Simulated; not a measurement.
# TaRu: energy over two strains, part 2 of 3

How does the energy of TaRu (Pm-3m, No. 221; 2 atoms in the cell) change over two coordinates at once? A grid of runs gives the map.

DFT PBEsol, scalar-relativistic, plane waves, PAW. The steps go on from the part before.

**4. The relaxation**

Input file input.yaml:

```yaml
crystal:
  lattice:
    - [3.1395377586, 0.0, 0.0]
    - [0.0, 3.1395377586, 0.0]
    - [0.0, 0.0, 3.1395377586]
  atoms:
    - { symbol: Ta, position: [0.5, 0.5, 0.5] }
    - { symbol: Ru, position: [0.0, 0.0, 0.0] }
basis:
  ecutwfc: 420
kpoints:
  mp_grid: { grid: [14, 14, 14] }
hamiltonian:
  xc: pbesol
  pseudopotentials: { kind: paw }
scf:
  occupations: { method: gaussian, width: 0.1 }
output:
  forces: true
  stress: true
  eigenvalues: true
  write_density: true
  write_potential: true
  elf: true
  volumetric_format: npy
relax:
  adjacent_minimum: "off"
  f_tol: 0.005
  max_steps: 80
  cell: { stress_tol: 0.05 }
```

The run is started by

```sh
$ dft run input.yaml --threads 1 --pin off --max-ram 2048MiB --backend cpu --events-out ev --progress --plain --runs-dir out
```

The program printed (excerpt; [...] marks lines left out):

```text
Warning: RAYON_NUM_THREADS=1 ignored (pool sized by the plan → 1); use --threads N
[...]
Pseudopotentials: kind: paw
Pseudopotential: Ta, paw, valence charge 13, recommended cutoff 420 eV (normal), Ta.paw
Pseudopotential: Ru, paw, valence charge 16, recommended cutoff 420 eV (normal), Ru.paw
Functional definition: PBEsol
[...]
Crystal: 2 atoms, lattice volume = 30.945 Å³
[...]
--- Relaxed structure (3 steps of the walk, 2 accepted, 1 SCFs on fresh bases) ---
  F+E_penalty+E_count = -15623.52311733 eV   max|allowed force component| = 2.169e-30 eV/Å   (the final SCF, on the basis selected at the relaxed cell)
  cell:  # Å, volume = 30.9534 Å³
    - [3.1398067968723047, 3.209883240645393e-35, 0.0]
    - [3.209883240645393e-35, 3.1398067968723047, 0.0]
    - [0.0, 0.0, 3.1398067968723047]
  atoms:
    - { symbol: Ta, position: [0.5, 0.5, 0.5] }
    - { symbol: Ru, position: [-6.97404847102044e-48, -4.358780294387775e-49, -2.9058535295918492e-49] }
```

Wall time 30 s (1 thread of Arm Neoverse N1, shared host); peak memory 0.37 GiB.

The steps of the relaxation:

| step | energy from step 1 (eV/cell) | largest force component (eV/Å) | pressure (GPa) | volume (Å³) |
| --- | --- | --- | --- | --- |
| 1 | 0.0000 | 0.0000 | 0.07 | 30.95 |
| 2 | 0.0000 | 0.0000 | -0.14 | 30.97 |
| 3 | 0.0000 | 0.0000 | 0.00 | 30.95 |
| 4 | 0.0000 | 0.0000 | 0.00 | 30.95 |

Step 1 is the start. Step 4 repeats the geometry before it on a plane-wave basis chosen anew for that cell, so its energy need not be comparable with the rows above. Step 2 was tried and not accepted.

|  | before | after | change |
| --- | --- | --- | --- |
| a (Å) | 3.140 | 3.140 | 0.0 % |
| b (Å) | 3.140 | 3.140 | 0.0 % |
| c (Å) | 3.140 | 3.140 | 0.0 % |
| volume (Å³/atom) | 15.47 | 15.48 | 0.0 % |
| shortest distance (Å) | 2.719 | 2.719 | 0.0 % |
| space group (0.01 Å) | Pm-3m | Pm-3m | same |

Forces and stress were held to the start's 48 operations: a distortion of lower symmetry was not tested.

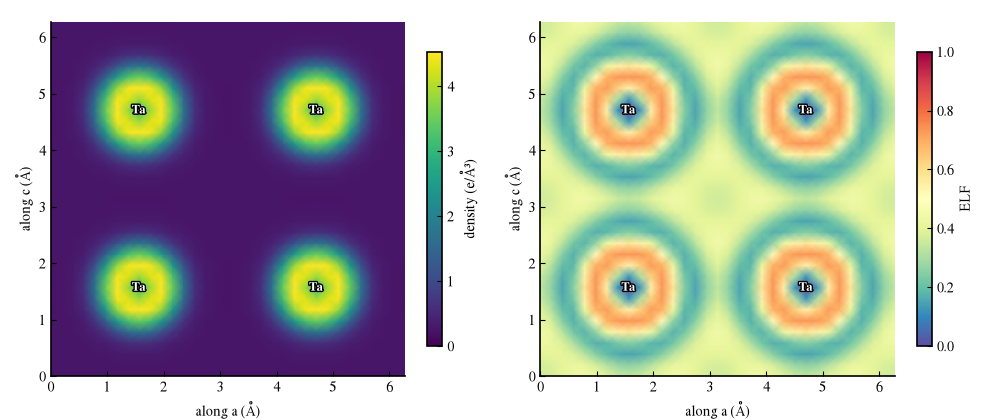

Density (left) and ELF (right) in a lattice plane of the grid's cell (edges 3.14 and 3.14 Å, at 0.500 of the third edge), which holds Ta. Only atoms in the plane are labelled. Both are smooth fields of the valence electrons: close to the nuclei they are not physical.

**5. Reference run**

Input file input.yaml:

```yaml
crystal:
  lattice:
    - [3.1398067969, 0.0, 0.0]
    - [0.0, 3.1398067969, 0.0]
    - [0.0, 0.0, 3.1398067969]
  atoms:
    - { symbol: Ta, position: [0.5, 0.5, 0.5] }
    - { symbol: Ru, position: [0.0, 0.0, 0.0] }
basis:
  ecutwfc: 420
kpoints:
  mp_grid: { grid: [14, 14, 14] }
hamiltonian:
  xc: pbesol
  pseudopotentials: { kind: paw }
scf:
  occupations: { method: gaussian, width: 0.15 }
output:
  forces: true
  stress: true
  eigenvalues: true
  write_density: true
  write_potential: true
  elf: true
  volumetric_format: npy
```

The run is started by

```sh
$ dft run input.yaml --threads 1 --pin off --max-ram 2048MiB --backend cpu --events-out ev --progress --plain --runs-dir out
```

The program printed (excerpt; [...] marks lines left out):

```text
Warning: RAYON_NUM_THREADS=1 ignored (pool sized by the plan → 1); use --threads N
[...]
[... 4 set-up lines as earlier in the session ...]
[...]
Crystal: 2 atoms, lattice volume = 30.953 Å³
[...]
--- Stress (GPa, compression-positive) ---
        0.051082      -0.000000       0.000000
        0.000000       0.051082      -0.000000
        0.000000      -0.000000       0.051082
  P = ⅓ Tr σ = 0.0511 GPa (0.511 kbar)
--- Band table (eV; the first three rows and the last of 120) ---
  k-point 0: bands = ["-51.1058", "-46.4556", "-21.1129", "-21.1129", "-21.1129", "-12.8115", "-12.8115", "-12.8115", "13.0036", "15.8638", "15.8638", "19.5775", "19.5775", "19.5775", "23.0842", "23.0842", "26.3056", "26.3056", "26.3056"]
[...]
```

It took 8.8 s on 1 thread of Arm Neoverse N1, shared host; peak memory 0.35 GiB.

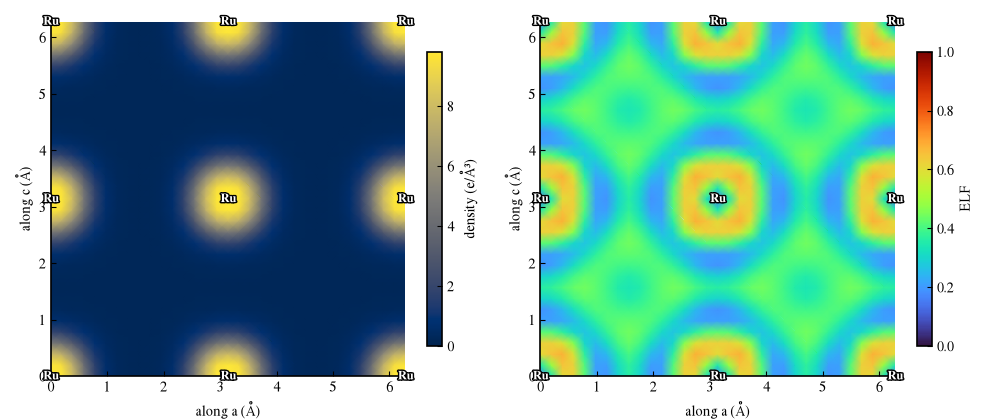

Density (left) and ELF (right) in a lattice plane of the grid's cell (edges 3.14 and 3.14 Å, at 0.000 of the third edge), which holds Ru. Only atoms in the plane are labelled. Both are smooth fields of the valence electrons: close to the nuclei they are not physical.

**6. Plan of the scan**

The energy is mapped over two homogeneous strains (x along [1 0 0], y along [0 1 0], z along [0 0 1] of the conventional cell).

First coordinate, engineering shear strain xz: 7 values from −22.0 %. Second coordinate, engineering shear strain yz: 7 values from −22.0 %.

Nothing else is relaxed (symmetry fixes all fractional coordinates). Energies count from the relaxed crystal. Points are written as (first, second).

Below, 8 of the grid's runs; all are launched alike.

**7. Point (−22.0 %, −22.0 %)**

Changes to input.yaml since step 5:

```diff
@@ -2,5 +2,5 @@
   lattice:
-    - [3.1398067969, 0.0, 0.0]
-    - [0.0, 3.1398067969, 0.0]
-    - [0.0, 0.0, 3.1398067969]
+    - [3.1398067969, 0.0, -0.3453787477]
+    - [0.0, 3.1398067969, -0.3453787477]
+    - [-0.3453787477, -0.3453787477, 3.1398067969]
   atoms:
@@ -21,5 +21 @@
   eigenvalues: true
-  write_density: true
-  write_potential: true
-  elf: true
-  volumetric_format: npy
```

The run is started by

```sh
$ dft run input.yaml --threads 1 --pin off --max-ram 2048MiB --backend cpu --events-out ev --progress --plain --runs-dir out
```

The program printed (excerpt; [...] marks lines left out):

```text
Warning: RAYON_NUM_THREADS=1 ignored (pool sized by the plan → 1); use --threads N
[...]
[... 4 set-up lines as earlier in the session ...]
[...]
Crystal: 2 atoms, lattice volume = 30.204 Å³
[...]
--- Stress (GPa, compression-positive) ---
       27.772538      18.374333      27.543622
       18.374333      27.772538      27.543622
       27.543630      27.543630      15.154802
  P = ⅓ Tr σ = 23.5666 GPa (235.666 kbar)
--- Band table (eV; the first three rows and the last of 744) ---
  k-point 0: bands = ["-50.4558", "-45.8015", "-20.9915", "-20.3804", "-20.3317", "-12.2198", "-12.1738", "-12.1513", "13.6343", "15.8979", "16.4219", "17.5864", "19.1686", "21.1384", "23.9480", "25.2500", "25.8503", "27.2001", "29.3479"]
[...]
```

Run time: 35 s. Hardware: 1 thread of Arm Neoverse N1, shared host; peak memory 0.6 GiB.

On the map this point reads 541 meV/atom.

**8. Point (−7.3 %, −7.3 %)**

Changes to input.yaml since step 7:

```diff
@@ -2,5 +2,5 @@
   lattice:
-    - [3.1398067969, 0.0, -0.3453787477]
-    - [0.0, 3.1398067969, -0.3453787477]
-    - [-0.3453787477, -0.3453787477, 3.1398067969]
+    - [3.1398067969, 0.0, -0.1150739191]
+    - [0.0, 3.1398067969, -0.1150739191]
+    - [-0.1150739191, -0.1150739191, 3.1398067969]
   atoms:
@@ -21 +21,5 @@
   eigenvalues: true
+  write_density: true
+  write_potential: true
+  elf: true
+  volumetric_format: npy
```

The run is started by

```sh
$ dft run input.yaml --threads 1 --pin off --max-ram 2048MiB --backend cpu --events-out ev --progress --plain --runs-dir out
```

The program printed (excerpt; [...] marks lines left out):

```text
[...]
SCF converged after 6 iterations
Free energy (F): -15623.438727 eV
[...]
E sigma→0 (E₀):  -15623.421100 eV
Entropy (-TS):   -0.035253 eV (-17.626 meV/atom)
Fermi energy:    22.114050 eV
[...]
--- Forces (eV/Å), atoms counted from 1 ---
  atom   1  Ta     0.00000000     0.00000000     0.00000000
  atom   2  Ru     0.00000000    -0.00000000     0.00000000
[...]
--- Stress (GPa, compression-positive) ---
        2.508070       1.823308       6.789795
        1.823308       2.508070       6.789795
        6.789798       6.789798       2.295600
  P = ⅓ Tr σ = 2.4372 GPa (24.372 kbar)
--- Band table (eV; the first three rows and the last of 744) ---
  k-point 0: bands = ["-51.0314", "-46.3863", "-21.1520", "-21.0296", "-20.9640", "-12.7765", "-12.7429", "-12.7216", "13.0718", "15.8692", "15.9317", "18.8679", "19.4984", "20.2428", "23.2615", "23.3637", "25.6148", "26.3874", "27.1614"]
[...]
```

Run time: 50 s. Hardware: 1 thread of Arm Neoverse N1, shared host; peak memory 0.58 GiB.

Axes a, b and c in the maps are those of this run's conventional cell (a, b, c = 4.446, 4.440, 3.144 Å).

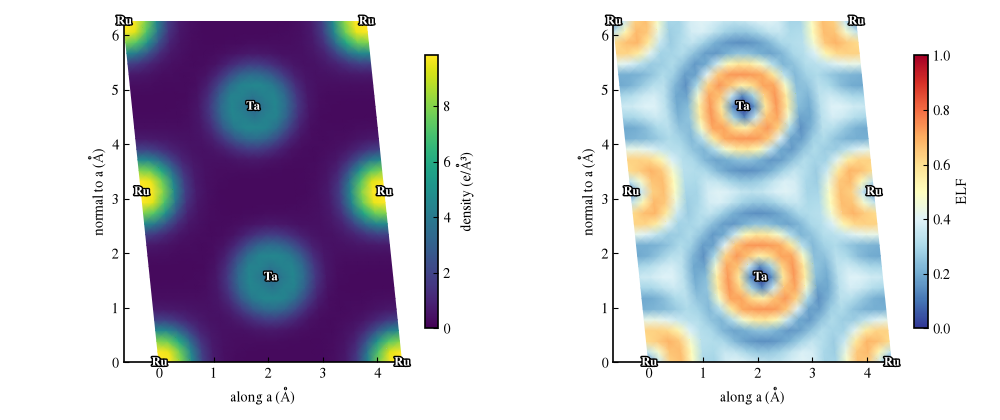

Density (left) and ELF (right) in a lattice plane of the grid's cell (edges 4.45 and 3.14 Å, at 0.000 of the third edge), which holds Ta and Ru. Only atoms in the plane are labelled. Both are smooth fields of the valence electrons: close to the nuclei they are not physical.

On the map this point reads 47 meV/atom.

**9. Point (−22.0 %, −7.3 %)**

Changes to input.yaml since step 8:

```diff
@@ -2,5 +2,5 @@
   lattice:
-    - [3.1398067969, 0.0, -0.1150739191]
+    - [3.1398067969, 0.0, -0.3453787477]
     - [0.0, 3.1398067969, -0.1150739191]
-    - [-0.1150739191, -0.1150739191, 3.1398067969]
+    - [-0.3453787477, -0.1150739191, 3.1398067969]
   atoms:
@@ -21,5 +21 @@
   eigenvalues: true
-  write_density: true
-  write_potential: true
-  elf: true
-  volumetric_format: npy
```

The run is started by

```sh
$ dft run input.yaml --threads 1 --pin off --max-ram 2048MiB --backend cpu --events-out ev --progress --plain --runs-dir out
```

The program printed (excerpt; [...] marks lines left out):

```text
[...]
SCF converged after 6 iterations
Free energy (F): -15623.013986 eV
[...]
E sigma→0 (E₀):  -15622.999777 eV
Entropy (-TS):   -0.028418 eV (-14.209 meV/atom)
Fermi energy:    22.336599 eV
[...]
--- Forces (eV/Å), atoms counted from 1 ---
  atom   1  Ta     0.00000000     0.00000000     0.00000000
  atom   2  Ru     0.00000000     0.00000000     0.00000000
[...]
--- Stress (GPa, compression-positive) ---
       11.069524       5.895523      23.111981
        5.895525      16.337163       8.931129
       23.111980       8.931129       9.726162
  P = ⅓ Tr σ = 12.3776 GPa (123.776 kbar)
--- Band table (eV; the first three rows and the last of 1376) ---
  k-point 0: bands = ["-50.7366", "-46.0898", "-21.0135", "-20.7499", "-20.6207", "-12.5154", "-12.4545", "-12.4364", "13.3485", "15.7803", "16.3211", "18.1175", "19.1306", "21.0140", "23.7677", "24.4036", "25.3091", "26.4470", "28.6981"]
[...]
```

It took 65 s on 1 thread of Arm Neoverse N1, shared host; peak memory 0.85 GiB.

Energy on the map's scale: 260 meV/atom.

**10. Grid point (−22.0 %, 0.0 %)**

Changes to input.yaml since step 9:

```diff
@@ -3,4 +3,4 @@
     - [3.1398067969, 0.0, -0.3453787477]
-    - [0.0, 3.1398067969, -0.1150739191]
-    - [-0.3453787477, -0.1150739191, 3.1398067969]
+    - [0.0, 3.1398067969, 0.0]
+    - [-0.3453787477, 0.0, 3.1398067969]
   atoms:
```

The run is started by

```sh
$ dft run input.yaml --threads 1 --pin off --max-ram 2048MiB --backend cpu --events-out ev --progress --plain --runs-dir out
```

The program printed (excerpt; [...] marks lines left out):

```text
Warning: RAYON_NUM_THREADS=1 ignored (pool sized by the plan → 1); use --threads N
[...]
[... 4 set-up lines as earlier in the session ...]
[...]
Crystal: 2 atoms, lattice volume = 30.579 Å³
[...]
--- Stress (GPa, compression-positive) ---
        9.221779       0.000000      22.524165
        0.000000      14.515444       0.000000
       22.524165       0.000000       9.221779
  P = ⅓ Tr σ = 10.9863 GPa (109.863 kbar)
--- Band table (eV; the first three rows and the last of 456) ---
  k-point 0: bands = ["-50.7742", "-46.1212", "-20.9965", "-20.8225", "-20.6574", "-12.5456", "-12.4796", "-12.4746", "13.3129", "15.7497", "16.3246", "18.2316", "19.0786", "21.0190", "23.6737", "24.3379", "25.3106", "26.2749", "28.6572"]
[...]
```

It took 22 s on 1 thread of Arm Neoverse N1, shared host; peak memory 0.48 GiB.

That is 225 meV/atom from the zero.

**11. The run at (−14.7 %, −7.3 %)**

Changes to input.yaml since step 10:

```diff
@@ -2,5 +2,5 @@
   lattice:
-    - [3.1398067969, 0.0, -0.3453787477]
-    - [0.0, 3.1398067969, 0.0]
-    - [-0.3453787477, 0.0, 3.1398067969]
+    - [3.1398067969, 0.0, -0.2303048286]
+    - [0.0, 3.1398067969, -0.1150739191]
+    - [-0.2303048286, -0.1150739191, 3.1398067969]
   atoms:
```

The run is started by

```sh
$ dft run input.yaml --threads 1 --pin off --max-ram 2048MiB --backend cpu --events-out ev --progress --plain --runs-dir out
```

The program printed (excerpt; [...] marks lines left out):

```text
[...]
SCF converged after 6 iterations
Free energy (F): -15623.287516 eV
[...]
E sigma→0 (E₀):  -15623.271283 eV
Entropy (-TS):   -0.032467 eV (-16.233 meV/atom)
Fermi energy:    22.196776 eV
[...]
--- Forces (eV/Å), atoms counted from 1 ---
  atom   1  Ta     0.00000000     0.00000000     0.00000000
  atom   2  Ru     0.00000000     0.00000000     0.00000000
[...]
--- Stress (GPa, compression-positive) ---
        6.046857       3.778441      14.139512
        3.778443       7.035826       7.814254
       14.139513       7.814256       5.134703
  P = ⅓ Tr σ = 6.0725 GPa (60.725 kbar)
--- Band table (eV; the first three rows and the last of 1376) ---
  k-point 0: bands = ["-50.9188", "-46.2769", "-21.1143", "-20.9179", "-20.8221", "-12.6891", "-12.6333", "-12.6118", "13.1751", "15.8433", "16.0691", "18.4900", "19.3520", "20.6152", "23.4658", "23.7951", "25.3733", "26.4148", "27.8036"]
[...]
```

Run time: 65 s. Hardware: 1 thread of Arm Neoverse N1, shared host; peak memory 0.86 GiB.

That is 123 meV/atom from the zero.

**12. Point (−7.3 %, 0.0 %)**

Changes to input.yaml since step 11:

```diff
@@ -2,5 +2,5 @@
   lattice:
-    - [3.1398067969, 0.0, -0.2303048286]
-    - [0.0, 3.1398067969, -0.1150739191]
-    - [-0.2303048286, -0.1150739191, 3.1398067969]
+    - [3.1398067969, 0.0, -0.1150739191]
+    - [0.0, 3.1398067969, 0.0]
+    - [-0.1150739191, 0.0, 3.1398067969]
   atoms:
```

The run is started by

```sh
$ dft run input.yaml --threads 1 --pin off --max-ram 2048MiB --backend cpu --events-out ev --progress --plain --runs-dir out
```

The program printed (excerpt; [...] marks lines left out):

```text
[...]
SCF converged after 6 iterations
Free energy (F): -15623.487561 eV
[...]
E sigma→0 (E₀):  -15623.469660 eV
Entropy (-TS):   -0.035802 eV (-17.901 meV/atom)
Fermi energy:    22.087682 eV
[...]
--- Forces (eV/Å), atoms counted from 1 ---
  atom   1  Ta     0.00000000     0.00000000     0.00000000
  atom   2  Ru    -0.00000000     0.00000000    -0.00000000
[...]
--- Stress (GPa, compression-positive) ---
        1.270317       0.000000       6.361510
        0.000000       1.124447       0.000000
        6.361510       0.000000       1.270317
  P = ⅓ Tr σ = 1.2217 GPa (12.217 kbar)
--- Band table (eV; the first three rows and the last of 456) ---
  k-point 0: bands = ["-51.0691", "-46.4198", "-21.1472", "-21.0791", "-21.0171", "-12.8009", "-12.7732", "-12.7610", "13.0376", "15.8510", "15.9135", "19.0915", "19.5017", "20.0778", "23.1480", "23.2505", "25.8223", "26.2833", "26.9327"]
[...]
```

Run time: 22 s. Hardware: 1 thread of Arm Neoverse N1, shared host; peak memory 0.48 GiB.

On the map this point reads 23 meV/atom.

**13. Point (−14.7 %, −14.7 %)**

Changes to input.yaml since step 12:

```diff
@@ -2,5 +2,5 @@
   lattice:
-    - [3.1398067969, 0.0, -0.1150739191]
-    - [0.0, 3.1398067969, 0.0]
-    - [-0.1150739191, 0.0, 3.1398067969]
+    - [3.1398067969, 0.0, -0.2303048286]
+    - [0.0, 3.1398067969, -0.2303048286]
+    - [-0.2303048286, -0.2303048286, 3.1398067969]
   atoms:
```

The run is started by

```sh
$ dft run input.yaml --threads 1 --pin off --max-ram 2048MiB --backend cpu --events-out ev --progress --plain --runs-dir out
```

The program printed (excerpt; [...] marks lines left out):

```text
Warning: RAYON_NUM_THREADS=1 ignored (pool sized by the plan → 1); use --threads N
[...]
[... 4 set-up lines as earlier in the session ...]
[...]
Crystal: 2 atoms, lattice volume = 30.620 Å³
[...]
--- Stress (GPa, compression-positive) ---
       11.113962       7.640607      15.727816
        7.640607      11.113962      15.727816
       15.727820      15.727820       7.390645
  P = ⅓ Tr σ = 9.8729 GPa (98.729 kbar)
--- Band table (eV; the first three rows and the last of 744) ---
  k-point 0: bands = ["-50.8082", "-46.1697", "-21.0935", "-20.7800", "-20.7008", "-12.5930", "-12.5310", "-12.5033", "13.2801", "15.8843", "16.1279", "18.1872", "19.3285", "20.7795", "23.7010", "24.1335", "25.2780", "26.6597", "28.1648"]
[...]
```

It took 34 s on 1 thread of Arm Neoverse N1, shared host; peak memory 0.6 GiB.

Energy on the map's scale: 210 meV/atom.

**14. The run at (−14.7 %, 0.0 %)**

Changes to input.yaml since step 13:

```diff
@@ -3,4 +3,4 @@
     - [3.1398067969, 0.0, -0.2303048286]
-    - [0.0, 3.1398067969, -0.2303048286]
-    - [-0.2303048286, -0.2303048286, 3.1398067969]
+    - [0.0, 3.1398067969, 0.0]
+    - [-0.2303048286, 0.0, 3.1398067969]
   atoms:
```

The run is started by

```sh
$ dft run input.yaml --threads 1 --pin off --max-ram 2048MiB --backend cpu --events-out ev --progress --plain --runs-dir out
```

The program printed (excerpt; [...] marks lines left out):

```text
Warning: RAYON_NUM_THREADS=1 ignored (pool sized by the plan → 1); use --threads N
[...]
[... 4 set-up lines as earlier in the session ...]
[...]
Crystal: 2 atoms, lattice volume = 30.787 Å³
[...]
--- Stress (GPa, compression-positive) ---
        4.400875       0.000000      13.578406
        0.000000       5.593803       0.000000
       13.578406       0.000000       4.400875
  P = ⅓ Tr σ = 4.7985 GPa (47.985 kbar)
--- Band table (eV; the first three rows and the last of 456) ---
  k-point 0: bands = ["-50.9561", "-46.3099", "-21.1076", "-20.9789", "-20.8628", "-12.7184", "-12.6591", "-12.6511", "13.1403", "15.8136", "16.0659", "18.6391", "19.3134", "20.5702", "23.3427", "23.7061", "25.4848", "26.2440", "27.7144"]
[...]
```

It took 28 s on 1 thread of Arm Neoverse N1, shared host; peak memory 0.49 GiB.

On the map this point reads 94 meV/atom.

(Continued in part 3 of 3.)
